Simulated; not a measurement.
Field-gradient calculation of LiBeH₄NF₄ (part 1 of 3)

LiBeH₄NF₄ (Pca2₁, 44 atoms in the cell), computed with DFT, PBE, plane waves, PAW, no spin polarisation.

Figures and captions count atoms from 1; the log counts them from 0 in places.

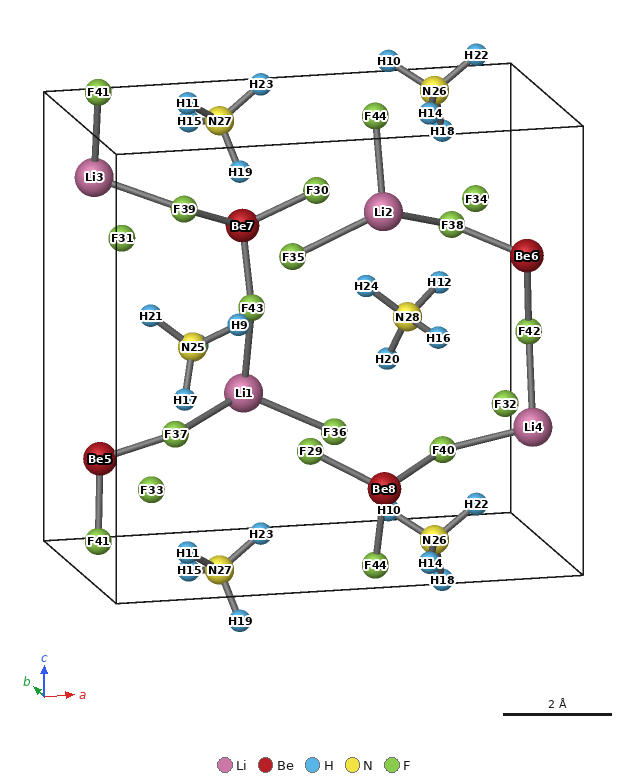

Fig. 1: The input geometry (ball-and-stick view of the cell of the calculation, seen slightly off an axis; atoms are numbered from 1 in the order of the input).

Results in brief

```json
{"quantity": "outcome", "value": "converged"}
{"quantity": "space group (tolerance 0.01 Å)", "value": "Pca2₁ (29)"}
{"quantity": "electrons treated", "value": "168"}
{"quantity": "free energy", "value": "−15953.9062 eV"}
{"quantity": "Fermi energy", "value": "−1.697 eV"}
{"quantity": "gap on the k-point mesh", "value": "6.92 eV"}
{"quantity": "pressure", "value": "2.40 GPa"}
{"quantity": "field gradient V_zz (10²¹ V/m²)", "value": "Li 0.10, Li 0.10, Li 0.10, Li 0.10, Be 0.18, Be 0.18, Be 0.18, Be 0.18 (the first 8 of 44 sites)"}
{"quantity": "largest force (length of the vector)", "value": "0.012 eV/Å"}
{"quantity": "hardware", "value": "1 thread of Arm Neoverse V2, 128 GiB of memory available, shared host"}
{"quantity": "wall time", "value": "95 s"}
{"quantity": "peak memory", "value": "0.89 GiB"}
```

Remarks

Settings chosen away from the usual ones: scf.occupations.width = null, scf.occupations.method = "tetrahedron". The source structure is a doubtful database entry.

The input
```yaml
crystal:
  lattice:
    - [9.022, 0.0, 0.0]
    - [0.0, 5.288, 0.0]
    - [0.0, 0.0, 8.623]
  atoms:
    - { symbol: Li, position: [0.4099982627, 0.8853315675, 0.3193743438] }
    - { symbol: Li, position: [0.5900017373, 0.1146684325, 0.8193743438] }
    - { symbol: Li, position: [0.0900017373, 0.8853315675, 0.8193743438] }
    - { symbol: Li, position: [0.9099982627, 0.1146684325, 0.3193743438] }
    - { symbol: Be, position: [0.0973880974, -0.14741628, 0.1972196088] }
    - { symbol: Be, position: [0.9026119026, 0.14741628, 0.6972196088] }
    - { symbol: Be, position: [0.4026119026, -0.14741628, 0.6972196088] }
    - { symbol: Be, position: [0.5973880974, 0.14741628, 0.1972196088] }
    - { symbol: H, position: [0.3044770166, 0.2752714568, 0.5630278828] }
    - { symbol: H, position: [0.6955229834, 0.7247285432, 0.0630278828] }
    - { symbol: H, position: [0.1955229834, 0.2752714568, 0.0630278828] }
    - { symbol: H, position: [0.8044770166, 0.7247285432, 0.5630278828] }
    - { symbol: H, position: [0.2592033491, 0.5517970077, 0.4818082929] }
    - { symbol: H, position: [0.7407966509, 0.4482029923, -0.0181917071] }
    - { symbol: H, position: [0.2407966509, 0.5517970077, -0.0181917071] }
    - { symbol: H, position: [0.7592033491, 0.4482029923, 0.4818082929] }
    - { symbol: H, position: [0.1910607966, 0.2865641068, 0.4023675351] }
    - { symbol: H, position: [0.8089392034, 0.7134358932, 0.9023675351] }
    - { symbol: H, position: [0.3089392034, 0.2865641068, 0.9023675351] }
    - { symbol: H, position: [0.6910607966, 0.7134358932, 0.4023675351] }
    - { symbol: H, position: [0.1320078798, 0.3769554696, 0.5801792792] }
    - { symbol: H, position: [0.8679921202, 0.6230445304, 0.0801792792] }
    - { symbol: H, position: [0.3679921202, 0.3769554696, 0.0801792792] }
    - { symbol: H, position: [0.6320078798, 0.6230445304, 0.5801792792] }
    - { symbol: "N", position: [0.2210863837, 0.3721651314, 0.505467802] }
    - { symbol: "N", position: [0.7789136163, 0.6278348686, 0.005467802] }
    - { symbol: "N", position: [0.2789136163, 0.3721651314, 0.005467802] }
    - { symbol: "N", position: [0.7210863837, 0.6278348686, 0.505467802] }
    - { symbol: F, position: [0.4519844509, 0.2328747125, 0.2780622383] }
    - { symbol: F, position: [0.5480155491, 0.7671252875, 0.7780622383] }
    - { symbol: F, position: [0.0480155491, 0.2328747125, 0.7780622383] }
    - { symbol: F, position: [0.9519844509, 0.7671252875, 0.2780622383] }
    - { symbol: F, position: [0.0986925031, 0.151452129, 0.2262825538] }
    - { symbol: F, position: [0.9013074969, 0.848547871, 0.7262825538] }
    - { symbol: F, position: [0.4013074969, 0.151452129, 0.7262825538] }
    - { symbol: F, position: [0.5986925031, 0.848547871, 0.2262825538] }
    - { symbol: F, position: [0.2406033343, 0.7355220616, 0.2592217327] }
    - { symbol: F, position: [0.7593966657, 0.2644779384, 0.7592217327] }
    - { symbol: F, position: [0.2593966657, 0.7355220616, 0.7592217327] }
    - { symbol: F, position: [0.7406033343, 0.2644779384, 0.2592217327] }
    - { symbol: F, position: [0.0856605312, -0.1987043652, 0.0209887308] }
    - { symbol: F, position: [0.9143394688, 1.1987043652, 0.5209887308] }
    - { symbol: F, position: [0.4143394688, -0.1987043652, 0.5209887308] }
    - { symbol: F, position: [0.5856605312, 1.1987043652, 0.0209887308] }
kpoints:
  mp_grid: { grid: [3, 5, 3] }
scf:
  occupations: { method: tetrahedron }
hamiltonian:
  xc: pbe
  pseudopotentials: { kind: paw }
output:
  forces: true
  stress: true
  populations: true
  efg:
    quadrupole_moments_barn: { Li: -0.0401, Be: 0.05288, H: 0.00285783, "N": 0.02044 }
    contact_densities: true
  write_density: true
  write_potential: true
  elf: true
  volumetric_format: npy
```

Launched with:
```bash
dft run input.yaml --threads 1 --pin off --max-ram 3072MiB --backend cpu --events-out ev --progress --plain --runs-dir out
```

The program's output
```
Warning: output.forces, output.stress, relax.cell or npt_langevin: where a Kohn–Sham band that disperses or a degenerate level is filled in part under the method tetrahedron, the forces or the stress that this run publishes need not agree with its energy (scf.occupations.method in the input reference, under Limitations); prefer a smearing scheme for the forces or the stress
band count auto-derived: 130 (N_el = 168.0; filled up to band 84; 128 by the electrons, moments and atoms)
Engine: dft, aarch64-unknown-linux-gnu
Pseudopotentials: kind: paw
Pseudopotential: Li, paw, valence charge 3, recommended cutoff 420 eV (normal), Li.paw
Pseudopotential: Be, paw, valence charge 2, recommended cutoff 420 eV (normal), Be.paw
Pseudopotential: H, paw, valence charge 1, recommended cutoff 420 eV (normal), H.paw
Pseudopotential: N, paw, valence charge 5, recommended cutoff 420 eV (normal), N.paw
Pseudopotential: F, paw, valence charge 7, recommended cutoff 420 eV (normal), F.paw
Functional definition: PBE
  parameter kappa = 0.804
  parameter beta = 0.06672455060314922
  exchange = pbe_x(kappa = kappa, mu = beta*pi^2/3)
  correlation = pbe_c(beta = beta)
Crystal: 44 atoms, lattice volume = 411.389 Å³
Basis set: ecut = 420 eV, 8071 PW (Γ), exchange–correlation on 128×72×120 points (8 copies of the dense FFT grid, shifted against one another)
Bands: 130, of which v1, the nominal top of the filled ones, is band 84 counted from 1 (83 counted from 0)
Symmetry: 4 space group operations
Space group: Pca21 (ITA 29), of the structure as read, at distance tolerance 7.4e-5 Å
k-points: 12 of 45 (time reversal used)
Non-local potential: Li, projectors of the file, l = 0: 3, l = 1: 2, l = 2: 1
Non-local potential: Be, projectors of the file, l = 0: 2, l = 1: 2, l = 2: 1
Non-local potential: H, projectors of the file, l = 0: 2, l = 1: 1
Non-local potential: N, projectors of the file, l = 0: 2, l = 1: 2, l = 2: 1
Non-local potential: F, projectors of the file, l = 0: 2, l = 1: 2, l = 2: 1
PAW form: soft (Blöchl's): semilocal exchange-correlation on the pseudo side does not see the compensation charge
PAW one-centre angular grid: Li, 110 points (default); XC on 64 Gauss nodes
PAW one-centre angular grid: Be, 110 points (default); XC on 64 Gauss nodes
PAW one-centre angular grid: H, 110 points (default); XC on 64 Gauss nodes
PAW one-centre angular grid: N, 110 points (default); XC on 64 Gauss nodes
PAW one-centre angular grid: F, 110 points (default); XC on 64 Gauss nodes
Initial density: superposition of atomic densities (neutral atoms: chi_scale 0, normalization atom), corrected by the library's trained network
Initial wavefunctions: pseudopotential atomic-orbital guess
Functional: x = pbe(κ = 0.804, μ = 0.2195149727645171), c = pbe(β = 0.06672455060314922)
SCF iter   1: F=—  HF=-15953.915146 eV  |F-HF|=—  |Δ(HF+E_count)|=         —  Δρ=2.11e-3  dr2=1.63e-2  ethr=1.77e-3  ⟨swp⟩=6.0  Hψ=7067  notcnv=0  defer=203
preconditioner: auto → Resta (q_TF=auto, 2.350 Å⁻¹)  ε∞=2.5  [insulator: Δε(μ)=6.902 eV  Ē_g=19.180 eV  n_scr=86 (ndim 8)  ℏωp=23.2 eV  f_vac=0.192  ε∞_Penn≈2.5]
SCF iter   2: F=—  HF=-15953.908060 eV  |F-HF|=—  |Δ(HF+E_count)|=   7.09e-3  Δρ=1.12e-3  dr2=4.26e-3  ethr=9.73e-6  ⟨swp⟩=2.0  Hψ=2576  notcnv=0  defer=495
SCF iter   3: F=—  HF=-15953.906175 eV  |F-HF|=—  |Δ(HF+E_count)|=   1.88e-3  Δρ=4.91e-4  dr2=1.17e-3  ethr=2.54e-6  ⟨swp⟩=2.0  Hψ=1890  notcnv=0  defer=495
SCF iter   4: F=—  HF=-15953.906227 eV  |F-HF|=—  |Δ(HF+E_count)|=   5.24e-5  Δρ=1.65e-4  dr2=8.73e-5  ethr=6.98e-7  ⟨swp⟩=2.2  Hψ=1892  notcnv=0  defer=495
SCF iter   5: F=—  HF=-15953.906233 eV  |F-HF|=—  |Δ(HF+E_count)|=   5.72e-6  Δρ=1.04e-4  dr2=2.61e-5  ethr=5.20e-8  ⟨swp⟩=2.0  Hψ=1938  notcnv=0  defer=495
SCF iter   6: F=—  HF=-15953.906229 eV  |F-HF|=—  |Δ(HF+E_count)|=   4.37e-6  Δρ=2.14e-5  dr2=1.23e-6  ethr=1.55e-8  ⟨swp⟩=2.0  Hψ=2082  notcnv=0  defer=495
SCF iter   7: F=—  HF=-15953.906229 eV  |F-HF|=—  |Δ(HF+E_count)|=   4.47e-7  Δρ=1.46e-5  dr2=5.63e-7  ethr=7.32e-10  ⟨swp⟩=3.0  Hψ=1988  notcnv=0  defer=495
SCF iter   8: F=-15953.906229 eV  HF=-15953.906229 eV  |F-HF|=7.79e-9  |Δ(HF+E_count)|=   1.14e-7  Δρ=1.87e-6  dr2=1.11e-8  ethr=5.95e-11  ⟨swp⟩=13.7  Hψ=12199  notcnv=0
SCF 1 converged in 8 iterations: F = -15953.906229 eV  dr2 = 1.11e-8
  greatest PAW one-centre occupation: 1.000 electrons in one spin orbital (limit 2), on the Li atom at site 2 (counted from 0), in its partial waves of l = 0
```

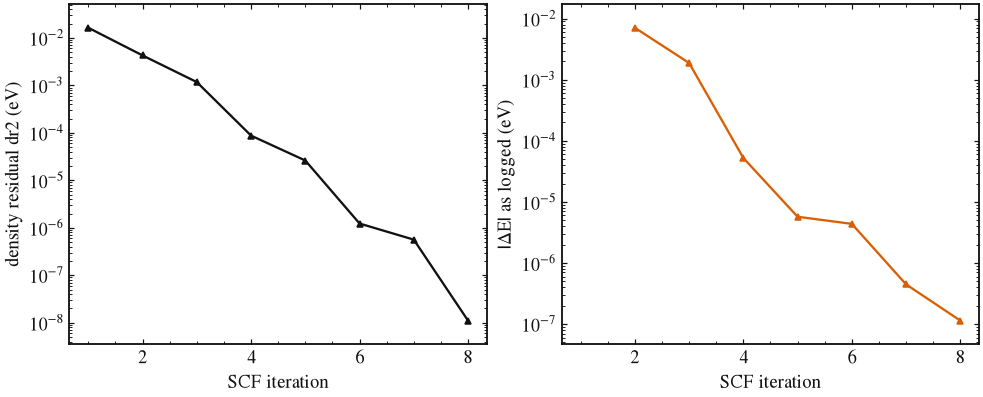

Fig. 2: Convergence of the self-consistent field: density residual dr2 and size of the energy change against the SCF iteration. The residual falls at every step.

```
SCF converged after 8 iterations
Stability not checked: this state was not tested for a lower state beside it, because cold or Methfessel-Paxton smearing, or corrected tetrahedra, fill the levels in a way that the test cannot read (fill_not_monotonic; see scf.lower_state_search)
Free energy (F): -15953.906229 eV
Harris-Foulkes:  -15953.906229 eV  (|F-HF|=7.79e-9)
Internal energy: -15953.906229 eV  (E = F + TS)
E sigma→0 (E₀):  -15953.906229 eV
Fermi energy:    -1.697105 eV
--- Per-component energies (eV) ---
  E_band       = -1621.667985
  E_kinetic    = 4245.413197
  E_local      = -13881.640147  (includes V_loc(G=0)·N_el)
  E_nonlocal   = 1273.215645
  E_hartree    = 5110.474847
  E_xc         = -1785.440344
  E_vxc        = -2268.436824  (∫ρ·V_xc dr)
  E_paw        = -4057.733722  (= ΣΔE_a)
  E_vpaw       = -1211.180874  (= ΣTr[D̂ρ^β])
  E_aug_tail   = 0.014001  (compensation charges beyond the density's cutoff)
  E_ewald      = -6858.209707
  E_smearing   = -0.000000  (= −TS)
  E_closure    = -0.000000  (closes the sum)
  Σ components = -15953.906229   (vs F -15953.906229, Δ=0.00e0)
--- Forces (eV/Å), atoms counted from 1 ---
  atom   1  Li    -0.00570241     0.00298447    -0.00082420
  atom   2  Li     0.00570241    -0.00298447    -0.00082420
  atom   3  Li     0.00570241     0.00298447    -0.00082420
  atom   4  Li    -0.00570241    -0.00298447    -0.00082420
  atom   5  Be    -0.00420301     0.01049332     0.00518200
  atom   6  Be     0.00420301    -0.01049332     0.00518200
  atom   7  Be     0.00420301     0.01049332     0.00518200
  atom   8  Be    -0.00420301    -0.01049332     0.00518200
  atom   9  H     -0.00675017     0.00650184    -0.00596612
  atom  10  H      0.00675017    -0.00650184    -0.00596612
  atom  11  H      0.00675017     0.00650184    -0.00596612
  atom  12  H     -0.00675017    -0.00650184    -0.00596612
  atom  13  H      0.00414382    -0.00224056     0.00827419
  atom  14  H     -0.00414382     0.00224056     0.00827419
  atom  15  H     -0.00414382    -0.00224056     0.00827419
  atom  16  H      0.00414382     0.00224056     0.00827419
  atom  17  H      0.00243655    -0.00562846     0.00205184
  atom  18  H     -0.00243655     0.00562846     0.00205184
  atom  19  H     -0.00243655    -0.00562846     0.00205184
  atom  20  H      0.00243655     0.00562846     0.00205184
  atom  21  H      0.00397011     0.00217456    -0.00533198
  atom  22  H     -0.00397011    -0.00217456    -0.00533198
  atom  23  H     -0.00397011     0.00217456    -0.00533198
  atom  24  H      0.00397011    -0.00217456    -0.00533198
  atom  25  N      0.00052399    -0.00050394    -0.00254790
  atom  26  N     -0.00052399     0.00050394    -0.00254790
  atom  27  N     -0.00052399    -0.00050394    -0.00254790
  atom  28  N      0.00052399     0.00050394    -0.00254790
  atom  29  F      0.00292976     0.00130451     0.00190004
  atom  30  F     -0.00292976    -0.00130451     0.00190004
  atom  31  F     -0.00292976     0.00130451     0.00190004
  atom  32  F      0.00292976    -0.00130451     0.00190004
  atom  33  F      0.00576289     0.00322075    -0.00088604
  atom  34  F     -0.00576289    -0.00322075    -0.00088604
  atom  35  F     -0.00576289     0.00322075    -0.00088604
  atom  36  F      0.00576289    -0.00322075    -0.00088604
  atom  37  F      0.00148121    -0.00241704    -0.00136394
  atom  38  F     -0.00148121     0.00241704    -0.00136394
  atom  39  F     -0.00148121    -0.00241704    -0.00136394
  atom  40  F      0.00148121     0.00241704    -0.00136394
  atom  41  F      0.00149915    -0.00827777    -0.00042760
  atom  42  F     -0.00149915     0.00827777    -0.00042760
  atom  43  F     -0.00149915    -0.00827777    -0.00042760
  atom  44  F      0.00149915     0.00827777    -0.00042760
  max |Σ_I F_I| component: 2.41e-4 eV/Å
--- Stress (GPa, compression-positive) ---
        2.768008       0.000000       0.000000
        0.000000       2.152400       0.000000
        0.000000       0.000000       2.291643
  P = ⅓ Tr σ = 2.4040 GPa (24.040 kbar)
```
